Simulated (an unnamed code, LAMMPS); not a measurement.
## Which site? a vacancy of O in amorphous 82P2O5-18La2O3 (mol %) (73 atoms)

Aim: make a vacancy of O at several sites of amorphous 82P2O5-18La2O3 (mol %) (73 atoms), relax each, and compare their energies.

Calculated with the unnamed code; Kohn-Sham DFT, r2SCAN, PAW (set soft_2), plane waves.

**1. Starting point**

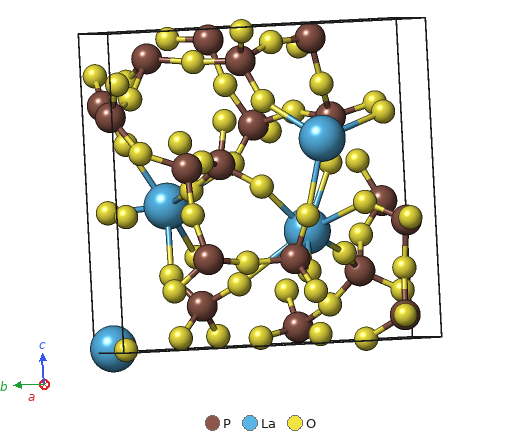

The cell as given, from a free direction (phosphorus brown, lanthanum blue, oxygen yellow). Bonds to atoms that aren't drawn are left out. Some periodic images of atoms are drawn too.

The cell holds 73 atoms: 18 P, 4 La and 51 O. Its edges and angles: a = 10.299 Å, b = 10.299 Å, c = 10.299 Å, α = 90.0°, β = 90.0°, γ = 90.0°. 73 atoms (18 P, 4 Nd, 51 O) placed at random at 3.07 g/cm³, melted at 5000 K for 10 ps at fixed volume with the Morse and Coulomb pair potential with partial charges (Pedone, Malavasi, Menziani, Cormack and Segre, J. Phys. Chem. B 110, 11780 (2006)). Quenched from 5000 K to 300 K at 50 K/ps and fixed volume, held 10 ps at zero pressure, then minimised at fixed cell. Then Nd was replaced by La and the cell scaled by 1.011 (the potential has no terms for the new elements, so the cell is a start for a DFT relaxation).

What the set-up can't give: The quench rate of 50 K/ps is many orders above laboratory rates, so the cell is likely richer in defects and strain than a real sample. The starting topology of bonds comes from the classical model, and needn't be the one that DFT or experiment would give. The Brillouin zone is sampled at Γ only, in a cell whose shortest periodic width is 10 Å. No spin–orbit coupling is included, so levels derived from the heavy atoms are approximate.

**2. Single point at the start**

A single point comes first, to see the forces before anything moves.

Input file input.yaml:

```yaml
crystal:
  lattice:
    - [10.29947, 0.0, 0.0]
    - [0.0, 10.29947, 0.0]
    - [0.0, 0.0, 10.29947]
  atoms:
    - { symbol: P, position: [0.75778, 0.61577, 0.96167] }
    - { symbol: P, position: [0.10164, 0.43794, 0.26746] }
    - { symbol: P, position: [0.59982, 0.97292, 0.77281] }
    - { symbol: P, position: [0.7313, 0.49003, 0.68849] }
    - { symbol: P, position: [0.52719, 0.26532, 0.70288] }
    - { symbol: P, position: [0.22045, 0.07153, 0.3699] }
    - { symbol: P, position: [0.00453, 0.71846, 0.27909] }
    - { symbol: P, position: [0.34624, 0.84929, 0.91457] }
    - { symbol: P, position: [0.08332, 0.76509, 0.56673] }
    - { symbol: P, position: [0.90306, 0.366, 0.04937] }
    - { symbol: P, position: [0.37852, 0.33015, 0.95366] }
    - { symbol: P, position: [0.73288, 0.17876, 0.21581] }
    - { symbol: P, position: [0.91965, 0.08163, 0.43088] }
    - { symbol: P, position: [0.51896, 0.69904, 0.13172] }
    - { symbol: P, position: [0.20405, 0.56908, 0.89443] }
    - { symbol: P, position: [0.22679, 0.09008, 0.07404] }
    - { symbol: P, position: [0.36066, 0.63513, 0.57189] }
    - { symbol: P, position: [0.13648, 0.99206, 0.73798] }
    - { symbol: La, position: [0.67213, 0.77927, 0.44929] }
    - { symbol: La, position: [0.4334, 0.36497, 0.3507] }
    - { symbol: La, position: [0.89167, 0.94987, 0.01101] }
    - { symbol: La, position: [0.06379, 0.33718, 0.63957] }
    - { symbol: O, position: [0.41613, 0.60907, 0.70714] }
    - { symbol: O, position: [0.5618, 0.12066, 0.74064] }
    - { symbol: O, position: [0.7288, 0.04832, 0.1494] }
    - { symbol: O, position: [0.86302, 0.67763, 0.2847] }
    - { symbol: O, position: [0.86159, 0.42792, 0.66629] }
    - { symbol: O, position: [0.80215, 0.27178, 0.11558] }
    - { symbol: O, position: [0.26793, 0.19416, 0.43284] }
    - { symbol: O, position: [0.61158, 0.23495, 0.27469] }
    - { symbol: O, position: [0.09336, 0.90768, 0.61954] }
    - { symbol: O, position: [0.63019, 0.90291, 0.64813] }
    - { symbol: O, position: [0.58384, 0.78502, 0.23077] }
    - { symbol: O, position: [0.08099, 0.10248, 0.07404] }
    - { symbol: O, position: [0.42114, 0.29808, 0.80855] }
    - { symbol: O, position: [0.17327, 0.1318, 0.71282] }
    - { symbol: O, position: [0.22149, 0.70388, 0.58264] }
    - { symbol: O, position: [0.05777, 0.39518, 0.40164] }
    - { symbol: O, position: [0.83787, 0.73617, 0.97061] }
    - { symbol: O, position: [0.50043, 0.27594, 0.561] }
    - { symbol: O, position: [0.62737, 0.64357, 0.03508] }
    - { symbol: O, position: [0.82229, 0.49239, 0.0224] }
    - { symbol: O, position: [0.0907, 0.57084, 0.98704] }
    - { symbol: O, position: [0.97782, 0.70015, 0.64289] }
    - { symbol: O, position: [0.25842, 0.91573, 0.79142] }
    - { symbol: O, position: [0.08673, 0.58959, 0.26254] }
    - { symbol: O, position: [0.45162, 0.58493, 0.19495] }
    - { symbol: O, position: [0.83809, 0.16041, 0.3281] }
    - { symbol: O, position: [0.33445, 0.50977, 0.49694] }
    - { symbol: O, position: [0.7117, 0.98136, 0.86663] }
    - { symbol: O, position: [0.26455, 0.7113, 0.89752] }
    - { symbol: O, position: [0.3031, 0.46077, 0.94726] }
    - { symbol: O, position: [0.45287, 0.72028, 0.49547] }
    - { symbol: O, position: [0.28618, 0.96621, 0.00812] }
    - { symbol: O, position: [0.99958, 0.38728, 0.16454] }
    - { symbol: O, position: [0.03152, 0.82796, 0.18532] }
    - { symbol: O, position: [0.2316, 0.38328, 0.22601] }
    - { symbol: O, position: [0.72961, 0.57201, 0.81872] }
    - { symbol: O, position: [0.68442, 0.56551, 0.57176] }
    - { symbol: O, position: [0.92816, 0.15091, 0.55951] }
    - { symbol: O, position: [0.85468, 0.94924, 0.43578] }
    - { symbol: O, position: [0.48, 0.90557, 0.84551] }
    - { symbol: O, position: [0.96027, 0.31534, 0.92617] }
    - { symbol: O, position: [0.16552, 0.50829, 0.76531] }
    - { symbol: O, position: [0.25908, 0.08226, 0.22151] }
    - { symbol: O, position: [0.50415, 0.3336, 0.02618] }
    - { symbol: O, position: [0.29579, 0.20987, 0.00487] }
    - { symbol: O, position: [0.6362, 0.37063, 0.72416] }
    - { symbol: O, position: [0.42981, 0.77941, 0.03592] }
    - { symbol: O, position: [0.04917, 0.75724, 0.42026] }
    - { symbol: O, position: [0.26877, 0.94647, 0.42415] }
    - { symbol: O, position: [0.03334, 0.97477, 0.84029] }
    - { symbol: O, position: [0.06485, 0.07336, 0.37846] }
kpoints:
  mp_grid: { grid: [1, 1, 1] }
hamiltonian:
  xc: r2scan
scf:
  occupations: { method: fixed }
output:
  forces: true
```

Command:

```console
> dft run input.yaml --threads 4 --pin off --max-ram 8192MiB --backend cpu --events-out ev --progress --plain --runs-dir out
```

Output:

```text
[...]
Pseudopotentials: kind: paw
Pseudopotential: P, paw, valence charge 5, recommended cutoff 500 eV (meta_gga), P.paw
Pseudopotential: La, paw, valence charge 11, recommended cutoff 500 eV (meta_gga), La.paw
Pseudopotential: O, paw, valence charge 6, recommended cutoff 500 eV (meta_gga), O.paw
[... 6 lines on functional and potentials left out ...]
Crystal: 73 atoms, lattice volume = 1092.558 Å³
Basis set: ecut = 500 eV, 27633 PW (Γ), exchange–correlation on 320×320×320 points (64 copies of the dense FFT grid, shifted against one another)
Bands: 293, of which v1, the nominal top of the filled ones, is band 220 counted from 1 (219 counted from 0)
Symmetry: 1 space group operations
Space group: P1 (ITA 1), of the structure as read, at distance tolerance 1.0e-4 Å
k-points: 1
[... 10 lines on functional and potentials left out ...]
Initial density: superposition of atomic densities (neutral atoms: chi_scale 0, normalization atom), corrected by the library's trained network
Initial wavefunctions: pseudopotential atomic-orbital guess
[...]
SCF iter   1: F=—  HF=-67760.550732 eV  |F-HF|=—  |Δ(HF+E_count)|=         —  Δρ=1.10e-2  dr2=1.77e0  dr2_τ=6.97e0  ethr=1.77e-3  ⟨swp⟩=8.0  Hψ=1097  notcnv=0  defer=71
preconditioner: auto → Resta (q_TF=auto, 2.345 Å⁻¹)  ε∞=3.3  [insulator: Δε(μ)=2.938 eV  Ē_g=15.437 eV  n_scr=250 (ndim 8)  ℏωp=23.3 eV  f_vac=0.193  ε∞_Penn≈3.3]
SCF iter   2: F=—  HF=-67761.783609 eV  |F-HF|=—  |Δ(HF+E_count)|=    1.23e0  Δρ=5.85e-3  dr2=3.00e-1  dr2_τ=4.28e-2  ethr=4.01e-4  ⟨swp⟩=4.0  Hψ=540  notcnv=0  defer=71
SCF iter   3: F=—  HF=-67761.718529 eV  |F-HF|=—  |Δ(HF+E_count)|=   6.51e-2  Δρ=2.03e-3  dr2=6.12e-2  dr2_τ=5.80e-3  ethr=6.81e-5  ⟨swp⟩=6.0  Hψ=758  notcnv=0  defer=64
automatic band count: iteration 3 solves 286 bands in place of 293: the levels show a gap, and the empty bands left out lie too high to hold charge; the band table lists the bands solved (type scf.n_extra_bands for more)
SCF iter   4: F=—  HF=-67761.705713 eV  |F-HF|=—  |Δ(HF+E_count)|=   1.28e-2  Δρ=6.67e-4  dr2=4.57e-3  dr2_τ=7.42e-4  ethr=1.39e-5  ⟨swp⟩=7.0  Hψ=481  notcnv=0  defer=64
SCF iter   5: F=—  HF=-67761.705914 eV  |F-HF|=—  |Δ(HF+E_count)|=   2.01e-4  Δρ=2.51e-4  dr2=9.40e-4  dr2_τ=9.53e-5  ethr=1.04e-6  ⟨swp⟩=4.0  Hψ=462  notcnv=0  defer=64
[...]
SCF iter  10: F=—  HF=-67761.704364 eV  |F-HF|=—  |Δ(HF+E_count)|=   2.50e-7  Δρ=3.36e-6  dr2=1.12e-7  dr2_τ=1.36e-8  ethr=1.25e-10  ⟨swp⟩=3.0  Hψ=512  notcnv=0  defer=64
SCF iter  11: F=-67761.704364 eV  HF=-67761.704364 eV  |F-HF|=1.11e-8  |Δ(HF+E_count)|=   2.49e-8  Δρ=1.09e-6  dr2=1.36e-8  dr2_τ=1.92e-9  ethr=2.27e-11  ⟨swp⟩=6.0  Hψ=1028  notcnv=0
SCF 1 converged in 11 iterations: F = -67761.704364 eV  dr2 = 1.36e-8
[...]
SCF converged after 11 iterations
Free energy (F): -67761.704364 eV
Harris-Foulkes:  -67761.704364 eV  (|F-HF|=1.11e-8)
Internal energy: -67761.704364 eV  (E = F + TS)
E sigma→0 (E₀):  -67761.704364 eV
Fermi energy:    4.069119 eV
--- Per-component energies (eV) ---
[...]
Σ components = -67761.704364   (vs F -67761.704364, Δ=0.00e0)
--- Forces (eV/Å), atoms counted from 1 ---
  atom   1  P      0.38008475     1.34715420     0.57663589
  atom   2  P      0.37700184    -0.56663694     2.13167830
  atom   3  P      1.96796176    -1.45458116    -0.48304894
  atom   4  P      0.76845580    -0.45593346    -2.80445968
[...]
atom  73  O     -0.91418820     0.14177401    -1.25167992
  max |Σ_I F_I| component: 6.44e-5 eV/Å
```

Run time: 36 s. Hardware: 4 threads of Arm Neoverse V1, shared host; peak memory 2.9 GiB.

In the SCF lines HF is the Harris–Foulkes energy and dr2 the Hartree energy of the density residual, in eV; the loop may stop once dr2 is under the threshold and the program's other checks hold. Hψ counts applications of the Hamiltonian.

The r.m.s. force at the start is 1.1 eV/Å.

**3. Relaxation**

With the cell held, the atoms are moved downhill towards a nearby minimum.

Input file input.yaml:

```yaml
crystal:
  lattice:
    - [10.29947, 0.0, 0.0]
    - [0.0, 10.29947, 0.0]
    - [0.0, 0.0, 10.29947]
  atoms:
    [... the 73 atom lines of step 2 ...]
kpoints:
  mp_grid: { grid: [1, 1, 1] }
hamiltonian:
  xc: r2scan
scf:
  occupations: { method: fixed }
output:
  forces: true
relax:
  f_tol: 0.05
  max_steps: 120
```

Output:

```text
[...]
Pseudopotentials: kind: paw
Pseudopotential: P, paw, valence charge 5, recommended cutoff 500 eV (meta_gga), P.paw
Pseudopotential: La, paw, valence charge 11, recommended cutoff 500 eV (meta_gga), La.paw
Pseudopotential: O, paw, valence charge 6, recommended cutoff 500 eV (meta_gga), O.paw
[... 6 lines on functional and potentials left out ...]
Crystal: 73 atoms, lattice volume = 1092.558 Å³
Basis set: ecut = 500 eV, 27633 PW (Γ), exchange–correlation on 320×320×320 points (64 copies of the dense FFT grid, shifted against one another)
Bands: 293, of which v1, the nominal top of the filled ones, is band 220 counted from 1 (219 counted from 0)
Symmetry: 1 space group operations
Space group: P1 (ITA 1), of the structure as read, at distance tolerance 1.0e-4 Å
k-points: 1
[... 10 lines on functional and potentials left out ...]
Initial density: superposition of atomic densities (neutral atoms: chi_scale 0, normalization atom), corrected by the library's trained network
Initial wavefunctions: pseudopotential atomic-orbital guess
[...]
SCF iter   1: F=—  HF=-67760.550737 eV  |F-HF|=—  |Δ(HF+E_count)|=         —  Δρ=1.10e-2  dr2=1.77e0  dr2_τ=6.97e0  ethr=1.77e-3  ⟨swp⟩=8.0  Hψ=1097  notcnv=0  defer=71
preconditioner: auto → Resta (q_TF=auto, 2.345 Å⁻¹)  ε∞=3.3  [insulator: Δε(μ)=2.938 eV  Ē_g=15.437 eV  n_scr=250 (ndim 8)  ℏωp=23.3 eV  f_vac=0.193  ε∞_Penn≈3.3]
SCF iter   2: F=—  HF=-67761.783587 eV  |F-HF|=—  |Δ(HF+E_count)|=    1.23e0  Δρ=5.85e-3  dr2=3.00e-1  dr2_τ=4.28e-2  ethr=4.01e-4  ⟨swp⟩=4.0  Hψ=540  notcnv=0  defer=71
SCF iter   3: F=—  HF=-67761.718512 eV  |F-HF|=—  |Δ(HF+E_count)|=   6.51e-2  Δρ=2.03e-3  dr2=6.12e-2  dr2_τ=5.80e-3  ethr=6.81e-5  ⟨swp⟩=6.0  Hψ=758  notcnv=0  defer=64
automatic band count: iteration 3 solves 286 bands in place of 293: the levels show a gap, and the empty bands left out lie too high to hold charge; the band table lists the bands solved (type scf.n_extra_bands for more)
SCF iter   4: F=—  HF=-67761.703883 eV  |F-HF|=—  |Δ(HF+E_count)|=   1.46e-2  Δρ=6.67e-4  dr2=4.57e-3  dr2_τ=7.42e-4  ethr=1.39e-5  ⟨swp⟩=7.0  Hψ=481  notcnv=0  defer=64
SCF iter   5: F=—  HF=-67761.704104 eV  |F-HF|=—  |Δ(HF+E_count)|=   2.21e-4  Δρ=2.52e-4  dr2=9.42e-4  dr2_τ=9.57e-5  ethr=1.04e-6  ⟨swp⟩=3.0  Hψ=520  notcnv=0  defer=64
SCF iter   6: F=—  HF=-67761.704307 eV  |F-HF|=—  |Δ(HF+E_count)|=   2.03e-4  Δρ=9.92e-5  dr2=1.25e-4  dr2_τ=1.22e-5  ethr=2.14e-7  ⟨swp⟩=3.0  Hψ=448  notcnv=0  defer=64
SCF iter   7: F=-67761.704349 eV  HF=-67761.704355 eV  |F-HF|=5.98e-6  |Δ(HF+E_count)|=   4.87e-5  Δρ=5.68e-5  dr2=3.10e-5  dr2_τ=4.16e-6  ethr=1.42e-8  ⟨swp⟩=4.0  Hψ=1324  notcnv=0
SCF 1 converged in 7 iterations: F = -67761.704349 eV  dr2 = 3.10e-5
[...]
relax step   1: F+E_penalty+E_count = -67761.70434924 eV  Δ(F+E_penalty+E_count) = +0.000e0 eV  max|allowed force component| = 4.822e0 eV/Å  Δτ_max = 0.0000 Å  (7 SCF iters, dr2 threshold 6.25e-5 eV, accepted)
[... from here on, the SCF cycles and remarks between the steps are left out, and one step in 5 is shown ...]
relax step   2: F+E_penalty+E_count = -67763.65011140 eV  Δ(F+E_penalty+E_count) = -1.946e0 eV  max|allowed force component| = 3.526e0 eV/Å  Δτ_max = 0.1971 Å  (7 SCF iters, dr2 threshold 1.00e-4 eV, accepted)
relax step   5: F+E_penalty+E_count = -67766.89380570 eV  Δ(F+E_penalty+E_count) = -7.151e-1 eV  max|allowed force component| = 6.732e-1 eV/Å  Δτ_max = 0.1945 Å  (7 SCF iters, dr2 threshold 1.00e-4 eV, accepted)
relax step  10: F+E_penalty+E_count = -67767.63636306 eV  Δ(F+E_penalty+E_count) = -5.906e-2 eV  max|allowed force component| = 3.274e-1 eV/Å  Δτ_max = 0.1677 Å  (7 SCF iters, dr2 threshold 1.00e-4 eV, accepted)
relax step  15: F+E_penalty+E_count = -67767.80387120 eV  Δ(F+E_penalty+E_count) = -3.021e-2 eV  max|allowed force component| = 3.696e-1 eV/Å  Δτ_max = 0.0812 Å  (6 SCF iters, dr2 threshold 1.00e-4 eV, accepted)
relax step  20: F+E_penalty+E_count = -67768.13944811 eV  Δ(F+E_penalty+E_count) = -5.549e-2 eV  max|allowed force component| = 1.819e-1 eV/Å  Δτ_max = 0.2000 Å  (8 SCF iters, dr2 threshold 8.98e-6 eV, accepted)
relax step  25: F+E_penalty+E_count = -67768.18269233 eV  Δ(F+E_penalty+E_count) = -3.829e-3 eV  max|allowed force component| = 9.364e-2 eV/Å  Δτ_max = 0.0187 Å  (6 SCF iters, dr2 threshold 2.93e-6 eV, accepted)
relax step  28: F+E_penalty+E_count = -67768.22471649 eV  Δ(F+E_penalty+E_count) = -2.186e-2 eV  max|allowed force component| = 3.260e-1 eV/Å  Δτ_max = 0.1342 Å  (7 SCF iters, dr2 threshold 5.57e-5 eV, accepted)
[...]
Step cancelled. What follows is not a result of the run: it is the report of the last solve that finished, which converged after 7 SCF iterations.
Free energy (F): -67768.224716 eV
Harris-Foulkes:  -67768.224713 eV  (|F-HF|=3.41e-6)
Internal energy: -67768.224716 eV  (E = F + TS)
E sigma→0 (E₀):  -67768.224716 eV
Fermi energy:    2.628173 eV
--- Per-component energies (eV) ---
[...]
Σ components = -67768.224716   (vs F -67768.224716, Δ=0.00e0)
--- Forces (eV/Å), atoms counted from 1 ---
  atom   1  P     -0.08943779    -0.04492971     0.00592982
  atom   2  P     -0.09483201    -0.00703022     0.06541128
  atom   3  P     -0.01090195     0.01213516     0.04411676
  atom   4  P      0.08868453    -0.07510677    -0.00520637
[...]
atom  73  O     -0.01792330    -0.00611021     0.00452602
  max |Σ_I F_I| component: 1.45e-3 eV/Å
End of that report.
Error: SIGTERM received: cancelled by the caller after 6 completed SCF iterations
```

Wall time 12 min (4 threads); peak memory 2.9 GiB.

The relaxation was stopped at its limit after 28 steps, 6.52 eV below its start, with a largest force component of 0.33 eV/Å.

(Continued in part 2 of 3.)

[Logs are printed without paths, hosts, clocks, repeated set-up lines and the standing remarks that a program may print on its own settings, such as how far it seeks lower states.]

[Hosts, paths, dates, database ids (printed as entryN), source tags and the programs' standing remarks are cut or masked in the printed files.]
